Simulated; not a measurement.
# Y₂LuCu₃Pb₃Se₉: what the fields show

Input

```
crystal:
  lattice:
    - [-5.9755192437, -6.6909696874, 0.0]
    - [-5.9755192437, 6.6909696874, 0.0]
    - [0.0, 0.0, -10.3685906386]
  atoms:
    - { symbol: Cu, position: [0.9662284462, 0.0353837725, 0.756255786] }
    - { symbol: Cu, position: [0.6339279153, 0.6999855172, 0.7577688423] }
    - { symbol: Cu, position: [0.3009493467, 0.3638620257, 0.7545219221] }
    - { symbol: Cu, position: [0.0298922486, 0.9678295443, 0.25389971] }
    - { symbol: Cu, position: [0.6990549538, 0.635551298, 0.2545693157] }
    - { symbol: Cu, position: [0.362250857, 0.3045931288, 0.2536942216] }
    - { symbol: Lu, position: [0.5020321802, 0.501692585, 0.5086617424] }
    - { symbol: "Y", position: [0.1706084263, 0.1695549124, 0.5045867178] }
    - { symbol: "Y", position: [0.8307580284, 0.8317593148, 0.5062142764] }
    - { symbol: "Y", position: [0.5032281848, 0.4961862237, 0.0036317787] }
    - { symbol: Lu, position: [0.1636639623, 0.1661106357, 0.0081433294] }
    - { symbol: "Y", position: [0.8323858237, 0.8327197829, 0.0032328494] }
    - { symbol: Pb, position: [0.2615942397, 0.7448958012, 0.7540885613] }
    - { symbol: Pb, position: [0.9253960177, 0.4097786681, 0.7536938414] }
    - { symbol: Pb, position: [0.595407221, 0.0750786512, 0.7621672863] }
    - { symbol: Pb, position: [0.7371196926, 0.2581474374, 0.255233574] }
    - { symbol: Pb, position: [0.4059776663, 0.9240509509, 0.2553752396] }
    - { symbol: Pb, position: [0.0767917071, 0.589782785, 0.2561194542] }
    - { symbol: Se, position: [0.1411374118, 0.8578643597, 0.4488576019] }
    - { symbol: Se, position: [0.8040346898, 0.5262851352, 0.4425156796] }
    - { symbol: Se, position: [0.4751201769, 0.1962212923, 0.4483846952] }
    - { symbol: Se, position: [0.1388407798, 0.8622843847, 0.0670375586] }
    - { symbol: Se, position: [0.8058897675, 0.5266514715, 0.0677305251] }
    - { symbol: Se, position: [0.4727233929, 0.1911792759, 0.0657419968] }
    - { symbol: Se, position: [0.4218840837, 0.5838307827, 0.2548101397] }
    - { symbol: Se, position: [0.0932058009, 0.2461984579, 0.2557158264] }
    - { symbol: Se, position: [0.752562808, 0.9063365294, 0.2572056783] }
    - { symbol: Se, position: [0.5762211167, 0.4215870014, 0.7563282709] }
    - { symbol: Se, position: [0.246429364, 0.0886447974, 0.7550172649] }
    - { symbol: Se, position: [0.9129104346, 0.751413695, 0.7560489246] }
    - { symbol: Se, position: [0.8584117808, 0.1421221525, 0.5666381547] }
    - { symbol: Se, position: [0.5268402224, 0.8096596622, 0.5672762662] }
    - { symbol: Se, position: [0.1888725704, 0.4729063843, 0.5654520301] }
    - { symbol: Se, position: [0.8591500682, 0.1403943975, 0.9491922875] }
    - { symbol: Se, position: [0.5269966625, 0.8072075784, 0.9462415017] }
    - { symbol: Se, position: [0.1951203117, 0.4696130117, 0.9442003334] }
basis:
  ecutwfc: 420
kpoints:
  mp_grid: { grid: [2, 2, 2] }
hamiltonian:
  xc: pbesol
scf:
  occupations: { method: gaussian, width: 0.02 }
output:
  forces: true
  stress: true
  eigenvalues: true
  write_density: true
  write_potential: true
  elf: true
  volumetric_format: npy
relax:
  adjacent_minimum: "off"
  f_tol: 0.03
  max_steps: 45
  cell: { stress_tol: 0.2 }
```

Run with:

```sh
dft run input.yaml --threads 8 --pin off --max-ram 14336MiB --backend cpu --events-out ev --progress --plain --runs-dir out
```

The fields are those of the relaxed geometry.

Computed without spin polarisation.

These are results of an electronic-structure code, DFT PBEsol, scalar-relativistic, plane waves, PAW, not measurements.

The density is the valence pseudo-density of a PAW calculation; it isn't the true density close to the nuclei.

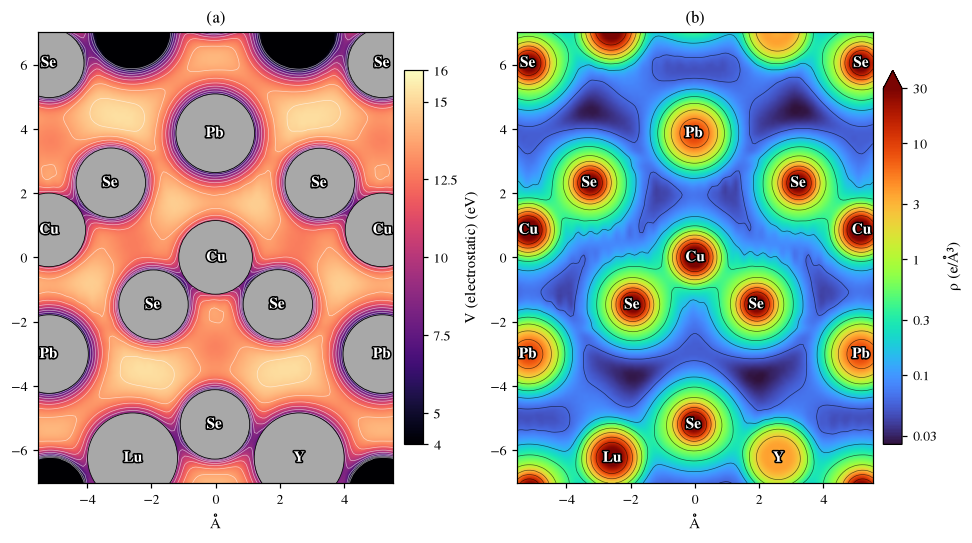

Figure 1. (a) electrostatic potential (local pseudopotential plus Hartree) felt by an electron; (b) valence pseudo-density on the (110) plane of the calculation cell. Grey discs cover the atomic cores in the potential map.

Interpret the plot.

- Atoms in the plane: Cu, Lu, Y, Pb and Se.
- Cu–Se (2.43 Å): ρ is about 0.46 e/Å³ halfway.
- Lu–Se (2.77 Å): ρ is about 0.32 e/Å³ halfway.
- Y–Se (2.82 Å): ρ at the midpoint is about 0.29 e/Å³.
- Between the atoms the lowest density in this plane is 0.03 e/Å³.
- Outside the cores the potential energy rises away from the atoms and is highest about 2.0 Å from the nearest atoms; its zero is arbitrary.

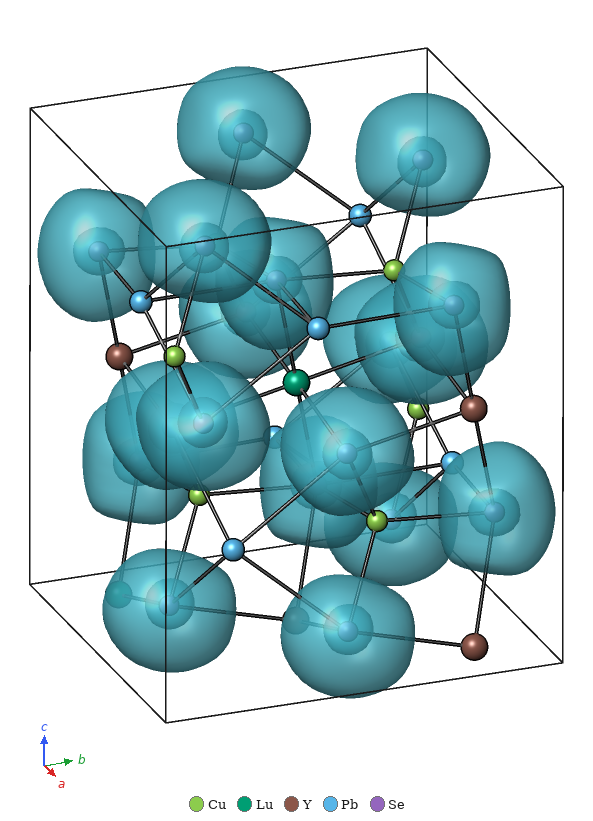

Figure 2. Isosurface of the ELF at 0.6 (cyan), seen at an oblique angle. Only the valence region is drawn (cores and ρ < 0.01 e/Å³ removed). Sticks mark near contacts.

Where are the electrons localised?

At this value the surface marks out 18 regions wrapped around Se (the valence shell of each), counted in one cell of 36 atoms. Any copies at cell faces, edges or corners count once. Profiles from the grid: Cu–Se (2.43 Å): the ELF is about 0.45 at the midpoint. Lu–Se (2.77 Å): the ELF is about 0.35 at the midpoint.

Does the calculation make it a metal, or give it a gap?

It is gapped, with a Kohn–Sham gap of 1.1 eV on the k-point mesh, an upper bound to the gap of this method.

The PBEsol cell relaxation behind this (36 atoms in its input) took 3.5 min on 8 threads of Arm Neoverse V2, with a peak memory of 9 GiB. The host was shared with other jobs. The program was a development build.
